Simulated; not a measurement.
# Single-point calculation of CuO (part 1 of 2)

CuO (C2/c, 8 atoms in the cell), computed with DFT r2SCAN+U, scalar-relativistic, plane waves, PAW, Ueff = 1 eV on Cu atom 1 d; Ueff = 1 eV on Cu atom 2 d; Ueff = 1 eV on Cu atom 5 d; Ueff = 1 eV on Cu atom 6 d, spin-polarised.

The structure derives from an entry of the Crystallography Open Database. It belongs to a series of runs on one base structure; here: natural orbitals of the symmetric run, filled by rank. Figures and captions count atoms from 1; the log counts them from 0 in places.

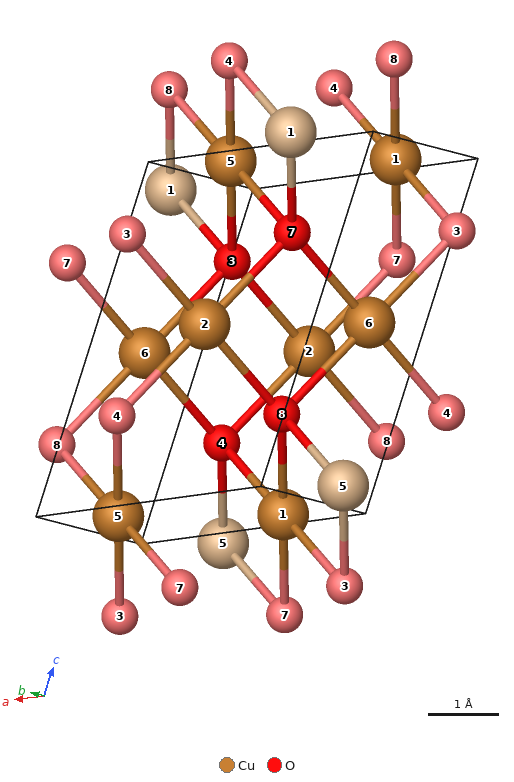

The structure as given in the input (ball-and-stick view of the reduced cell, seen at an oblique angle; neighbours outside the cell are drawn fainter; atoms are numbered from 1 in the order of the input). An atom can appear more than once, as a periodic image. Near neighbours in the periodic cell (some may lie outside the picture): Cu has 4 O at 1.95 to 1.96 Å; O has 4 Cu at 1.95 to 1.96 Å.

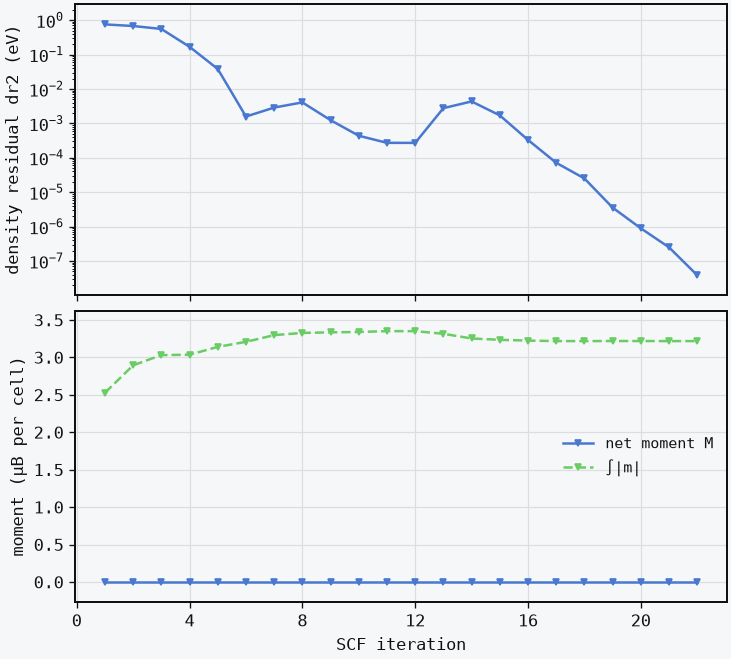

Convergence of the self-consistent field: density residual dr2 and magnetic moment against the SCF iteration. The residual comes down, with one marked jump up, by a factor of about 10, at step 13. The net moment stays at 0.0 μB per cell.

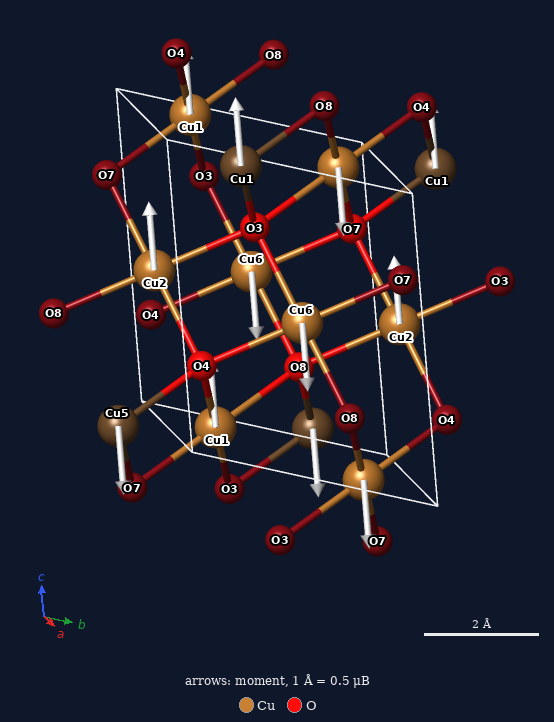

Magnetic moments of the sites as white arrows (ball-and-stick view of the reduced cell, seen slightly off an axis; neighbours outside the cell are drawn fainter; atoms are numbered from 1 in the order of the input); small moments hardly show. The run is collinear, so the axis drawn is arbitrary. Site moments: Cu1, Cu2 (0.61 μB); Cu5, Cu6 (−0.61 μB). They are counted near the atoms and needn't add up to the moment of the cell.

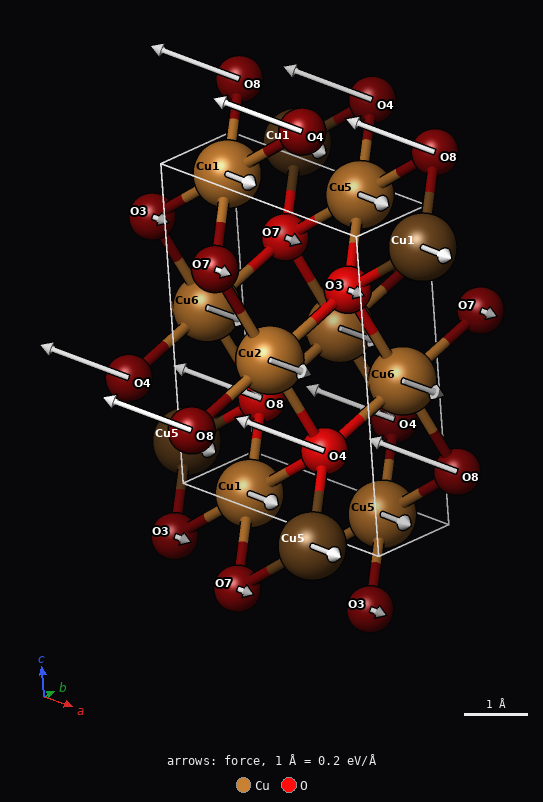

Forces on the atoms as white arrows (ball-and-stick view of the reduced cell, seen slightly off an axis; neighbours outside the cell are drawn fainter; atoms are numbered from 1 in the order of the input). The largest act on O4, O8 (0.32 eV/Å); all 4 Cu atoms (0.18 eV/Å). The geometry is not a stationary point of this energy.

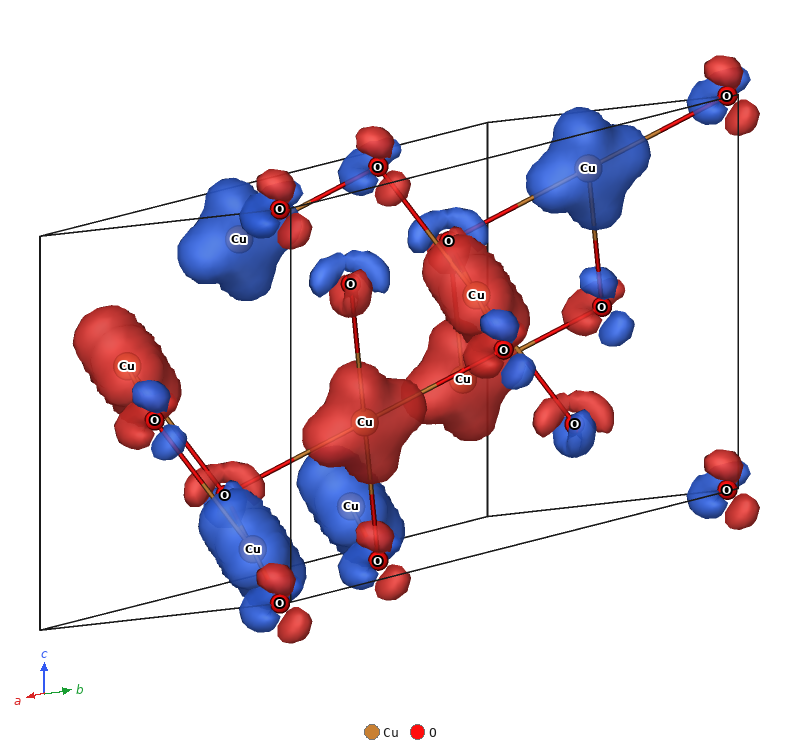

Isosurfaces of the spin density at +0.15 (red) and −0.15 e/Å³ (blue), seen at an oblique angle. Sticks mark near contacts. The outline is the cell set on symmetry axes of the magnetic structure. The cell of the calculation (8 atoms) carries 0.0 μB net. The fields are those of the smooth PAW valence density.

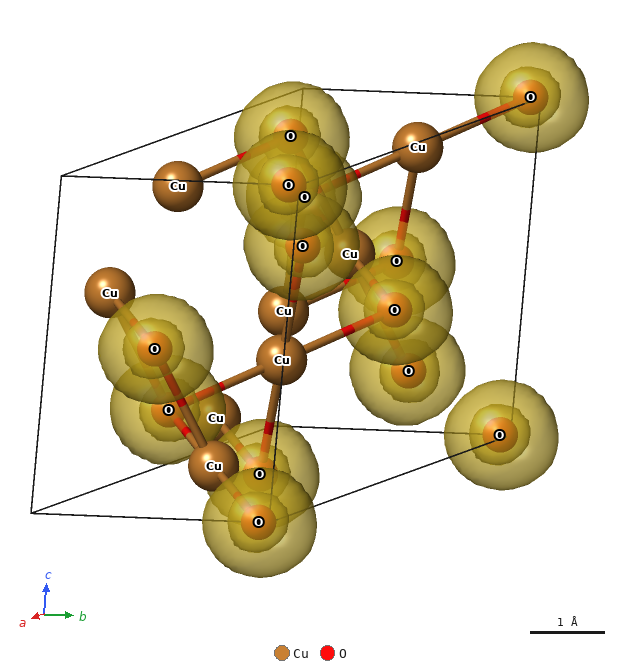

Isosurface of the ELF at 0.75 (yellow), seen slightly off an axis. Core shells and regions of very low density are left out. Sticks mark near contacts. The outline is the cell set on symmetry axes of the magnetic structure. Values along the shortest contacts: Cu–O (1.95 Å): the ELF is about 0.20 at the midpoint.

The input that produced these results follows, with the program's output.

Input file
```yaml
crystal:
  lattice:
    - [1.49181976, -1.71129972, 5.05786919]
    - [1.49181976, 1.71129972, 5.05786919]
    - [-1.70005972, 0.0, 10.11573838]
  atoms:
    - { symbol: Cu, position: [0.0, 0.5, 0.75], spin: 1.0 }
    - { symbol: Cu, position: [0.5, 0.0, 0.0], spin: 1.0 }
    - { symbol: O, position: [0.5816, 0.4184, 0.625] }
    - { symbol: O, position: [0.4184, 0.5816, 0.875] }
    - { symbol: Cu, position: [0.0, 0.5, 0.25], spin: -1.0 }
    - { symbol: Cu, position: [0.5, 0.0, 0.5], spin: -1.0 }
    - { symbol: O, position: [0.5816, 0.4184, 0.125] }
    - { symbol: O, position: [0.4184, 0.5816, 0.375] }
basis:
  ecutwfc: 500
  ecutrho_ratio: 4
kpoints:
  mp_grid: { grid: [7, 7, 4] }
hamiltonian:
  xc: r2scan
  hubbard:
    sites:
      - { site: 0, l: d, u_eff: 1.0, starting_ns: [{ spin: up, occupation_matrix: s0up }, { spin: down, occupation_matrix: s0down }] }
      - { site: 1, l: d, u_eff: 1.0, starting_ns: [{ spin: up, occupation_matrix: s1up }, { spin: down, occupation_matrix: s1down }] }
      - { site: 4, l: d, u_eff: 1.0, starting_ns: [{ spin: up, occupation_matrix: s4up }, { spin: down, occupation_matrix: s4down }] }
      - { site: 5, l: d, u_eff: 1.0, starting_ns: [{ spin: up, occupation_matrix: s5up }, { spin: down, occupation_matrix: s5down }] }
    occupation_matrices:
      s0up:
        matrix:
          - [0.97, 0.0, 0.0, 0.0, 0.0]
          - [0.0, 0.97, 0.0, 0.0, 0.0]
          - [0.0, 0.0, 0.97, 0.0, 0.0]
          - [0.0, 0.0, 0.0, 0.97, 0.0]
          - [0.0, 0.0, 0.0, 0.0, 0.97]
      s0down:
        matrix:
          - [0.96994, 0.00595, -0.00424, 0.00194, 0.00078]
          - [0.00595, 0.38753, 0.41509, -0.18969, -0.07588]
          - [-0.00424, 0.41509, 0.67419, 0.13518, 0.05407]
          - [0.00194, -0.18969, 0.13518, 0.90822, -0.02471]
          - [0.00078, -0.07588, 0.05407, -0.02471, 0.96012]
      s1up:
        matrix:
          - [0.97, 0.0, 0.0, 0.0, 0.0]
          - [0.0, 0.97, 0.0, 0.0, 0.0]
          - [0.0, 0.0, 0.97, 0.0, 0.0]
          - [0.0, 0.0, 0.0, 0.97, 0.0]
          - [0.0, 0.0, 0.0, 0.0, 0.97]
      s1down:
        matrix:
          - [0.96994, 0.00595, 0.00424, 0.00194, -0.00078]
          - [0.00595, 0.38753, -0.41509, -0.18969, 0.07588]
          - [0.00424, -0.41509, 0.67419, -0.13518, 0.05407]
          - [0.00194, -0.18969, -0.13518, 0.90822, 0.02471]
          - [-0.00078, 0.07588, 0.05407, 0.02471, 0.96012]
      s4up:
        matrix:
          - [0.96994, 0.00595, -0.00424, 0.00194, 0.00078]
          - [0.00595, 0.38753, 0.41509, -0.18969, -0.07588]
          - [-0.00424, 0.41509, 0.67419, 0.13518, 0.05407]
          - [0.00194, -0.18969, 0.13518, 0.90822, -0.02471]
          - [0.00078, -0.07588, 0.05407, -0.02471, 0.96012]
      s4down:
        matrix:
          - [0.97, 0.0, 0.0, 0.0, 0.0]
          - [0.0, 0.97, 0.0, 0.0, 0.0]
          - [0.0, 0.0, 0.97, 0.0, 0.0]
          - [0.0, 0.0, 0.0, 0.97, 0.0]
          - [0.0, 0.0, 0.0, 0.0, 0.97]
      s5up:
        matrix:
          - [0.96994, 0.00595, 0.00424, 0.00194, -0.00078]
          - [0.00595, 0.38753, -0.41509, -0.18969, 0.07588]
          - [0.00424, -0.41509, 0.67419, -0.13518, 0.05407]
          - [0.00194, -0.18969, -0.13518, 0.90822, 0.02471]
          - [-0.00078, 0.07588, 0.05407, 0.02471, 0.96012]
      s5down:
        matrix:
          - [0.97, 0.0, 0.0, 0.0, 0.0]
          - [0.0, 0.97, 0.0, 0.0, 0.0]
          - [0.0, 0.0, 0.97, 0.0, 0.0]
          - [0.0, 0.0, 0.0, 0.97, 0.0]
          - [0.0, 0.0, 0.0, 0.0, 0.97]
    ns_hold: { iters: 10 }
scf:
  occupations: { method: gaussian, width: 0.05 }
  lower_state_search: "off"
  max_iter: 150
output:
  forces: true
  stress: true
  eigenvalues: true
  populations: true
  hubbard:
    sites:
      - { site: 0, l: d }
      - { site: 1, l: d }
      - { site: 4, l: d }
      - { site: 5, l: d }
  write_density: true
  write_potential: true
  elf: true
  volumetric_format: npy
magnetization:
  spin_polarized: true
```

Run as:
```bash
dft run input.yaml --threads 8 --pin off --max-ram 12288MiB --backend cpu --events-out ev --progress --plain --runs-dir out
```

Output
```
basis.fft_grid_basis auto: the FFT boxes are laid along the combinations [[1, -1, 0], [0, 1, 0], [-1, -1, 1]] of the cell's own vectors, 3.423, 5.544 and 4.684 Å long. The dense box has 25×45×36 points. Along the cell's own vectors, as sized, it would have 45×45×75, 3.75 times as many. Of the 2 symmetry operations that the crystal satisfies within crystal.symmetry.tolerance (time reversal apart; of a slab, those that keep its plane) the dense box along the cell's own vectors carries 2, and the one as laid loses 1 of those. basis.fft_grid_basis: typed keeps the cell's own vectors: state it where this run's energies or levels are differenced outside the engine with another run's, or held beside a run that keeps those vectors. Those combinations have planes normal to reciprocal vector 3, as the cell's own vectors have. Each planar average written beside output.write_density, output.write_potential has a row for each plane of the box: 36. The volumetric files lie along those combinations, not along the cell's own vectors: a cube or XSF file states them, and fields.json those of NumPy files.
Cu: projections on atomic orbitals take those of the free atom [Ne] 3s2 3p6 3d10 4s1, of charge +0.00 (hamiltonian.pseudopotentials.projection_atoms); the dataset's partial waves leave at most 2.0e-6 of an orbital's norm unspanned inside its sphere
O: projections on atomic orbitals take those of the free atom [He] 2s2 2p4, of charge +0.00 (hamiltonian.pseudopotentials.projection_atoms); the dataset's partial waves leave at most 1.9e-8 of an orbital's norm unspanned inside its sphere
Engine: dft, aarch64-unknown-linux-gnu
Pseudopotentials: kind: paw
Pseudopotential: Cu, paw, valence charge 19, recommended cutoff 500 eV (meta_gga), Cu.paw
Pseudopotential: O, paw, valence charge 6, recommended cutoff 500 eV (meta_gga), O.paw
Functional definition: r2SCAN
  parameter k0 = 0.174
  parameter k1 = 0.065
  parameter a1 = 4.9479
  exchange = r2scan_x(k0 = k0, k1 = k1, a1 = a1)
  correlation = r2scan_c
Crystal: 8 atoms, lattice volume = 81.080 Å³
Basis set: ecut = 500 eV, 2057 PW (Γ), FFT grids on a1−a2, a2, −a1−a2+a3, exchange–correlation on 100×180×144 points (64 copies of the dense FFT grid, shifted against one another)
Bands: 63, of which v1, the nominal top of the filled ones, is band 50 counted from 1 (49 counted from 0)
Symmetry: 2 space group operations
Space group: C2 (ITA 5), of the structure as read, at distance tolerance 4.3e-5 Å
Magnetic group: BNS 5.16 (UNI 23), of the structure as read, at distance tolerance 4.3e-5 Å
k-points: 60 of 196 (time reversal used)
Non-local potential: Cu, projectors of the file, l = 0: 3, l = 1: 2, l = 2: 3, l = 3: 1
Non-local potential: O, projectors of the file, l = 0: 2, l = 1: 2, l = 2: 1
PAW form: soft (Blöchl's): semilocal exchange-correlation on the pseudo side does not see the compensation charge
PAW frozen core: Cu, regenerated for the run's functional (the file was generated under x = pbe(κ = 0.804, μ = 0.2195149727645171), c = pbe(β = 0.06672455060314922))
PAW frozen core: O, regenerated for the run's functional (the file was generated under x = pbe(κ = 0.804, μ = 0.2195149727645171), c = pbe(β = 0.06672455060314922))
PAW one-centre angular grid: Cu, 590 points (default); XC on 160 Gauss nodes
PAW one-centre angular grid: O, 302 points (default); XC on 160 Gauss nodes
Initial density: superposition of atomic densities (chi_scale 0.1, normalization cell, long waves kept (reshape's long-wave potential 0.00 eV rms))
Starting moments: Σ|m| = 4 μB on 4 of 8 sites
Starting magnetic order: antiferromagnet; a translation exchanges its spin sublattices: spin-degenerate at every k-point
Initial wavefunctions: pseudopotential atomic-orbital guess
Functional: x = r2scan, c = r2scan; τ floored in thin density (d = 2e-4 eV/Å³)
the translation (0, 0, 0.5) carries every atom to within crystal.symmetry.tolerance of an atom of its element with the starting moment reversed, but both spin channels are solved: the dense FFT box has an odd point count along it
iter 1 solved again at ethr=7.54e-4 eV; its pass at ethr=3.10e-3 eV (dr2=7.54e-1 eV) is discarded
```

The run behind this (8 atoms in its input) took 38 s of wall time on 8 threads of Arm Neoverse V2, with a peak memory of 1.2 GiB. The host was shared with other jobs. The program was a development build.
